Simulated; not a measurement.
This input was run:

```
crystal:
  lattice:
    - [2.8467665013, 0.0010405678, -0.0082412324]
    - [1.4229583024, 2.6429857569, -0.0116133406]
    - [0.0333539321, 0.0291660441, 10.3701699993]
  atoms:
    - { symbol: B, position: [0.4946423645, 0.0110408948, 0.2499987602] }
    - { symbol: B, position: [0.5053576355, 0.9889591052, 0.7500012398] }
    - { symbol: Pt, position: [0.1856434278, 0.6288820665, 0.6165720227] }
    - { symbol: Pt, position: [0.8143565722, 0.3711179335, 0.3834279773] }
    - { symbol: Pt, position: [0.8147647183, 0.3710972048, 0.1165703445] }
    - { symbol: Pt, position: [0.1852352817, 0.6289027952, 0.8834296555] }
basis:
  ecutwfc: 420
kpoints:
  mp_grid: { grid: [14, 14, 4] }
  band_path:
    path:
      - [[0.0, 0.0, 0.0], [0.0, 0.0, 0.5]]
      - [[0.0, -0.5, 0.0], [0.0, 0.0, 0.0], [0.5, 0.5, 0.0]]
      - [[0.5, 0.0, 0.5], [0.0, 0.0, 0.0], [0.5, 0.0, 0.0]]
      - [[0.5, 0.5, 0.5], [0.0, 0.0, 0.0], [0.0, -0.5, 0.5]]
    npoints: 14
hamiltonian:
  xc: pbe
scf:
  occupations: { method: gaussian, width: 0.1 }
  n_extra_bands: 15
output:
  forces: true
  stress: true
  eigenvalues: true
  populations: true
  dos: { projected: true, de: 0.02, nscf_kmesh: { grid: [17, 17, 5] } }
  bader: true
  write_density: true
  write_potential: true
  elf: true
  volumetric_format: npy
```

Run as:
```bash
dft run input.yaml --threads 1 --pin off --max-ram 2560MiB --backend cpu --events-out ev --progress --plain --runs-dir out
```

What will the band structure look like? The path is Γ–X|Y–Γ–Z|R–Γ–T|U–Γ–V.

A metal: 2 bands cross the Fermi level along this path. Bands cross the Fermi level on Y–Γ, Γ–Z, R–Γ, Γ–T, U–Γ and Γ–V, and not on Γ–X. At Γ the nearest levels lie 0.99 eV below and 0.27 eV above the Fermi level.

Spin-orbit coupling is left out, which matters for Pt.

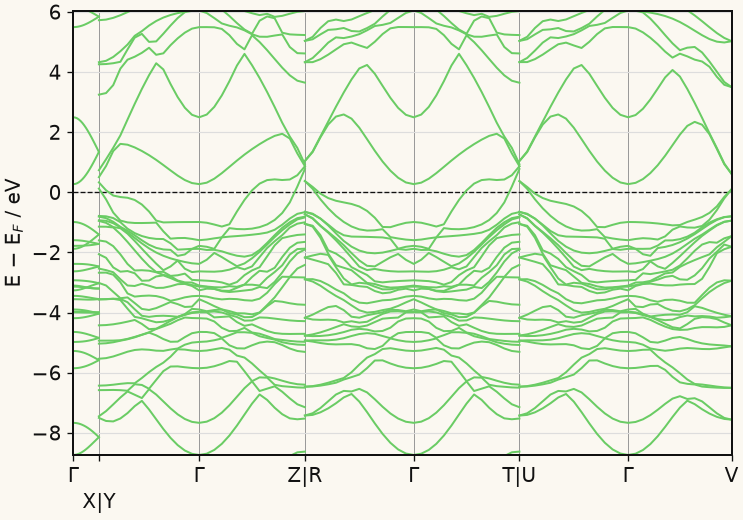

Band structure. Energies are counted from the Fermi level.

The PBE single point behind this (6 atoms in its input) needed 2.2 min (wall time) on one thread of Intel Xeon 6975P-C (Granite Rapids), with a peak memory of 1.9 GiB. The host was shared, and the program was a development build.
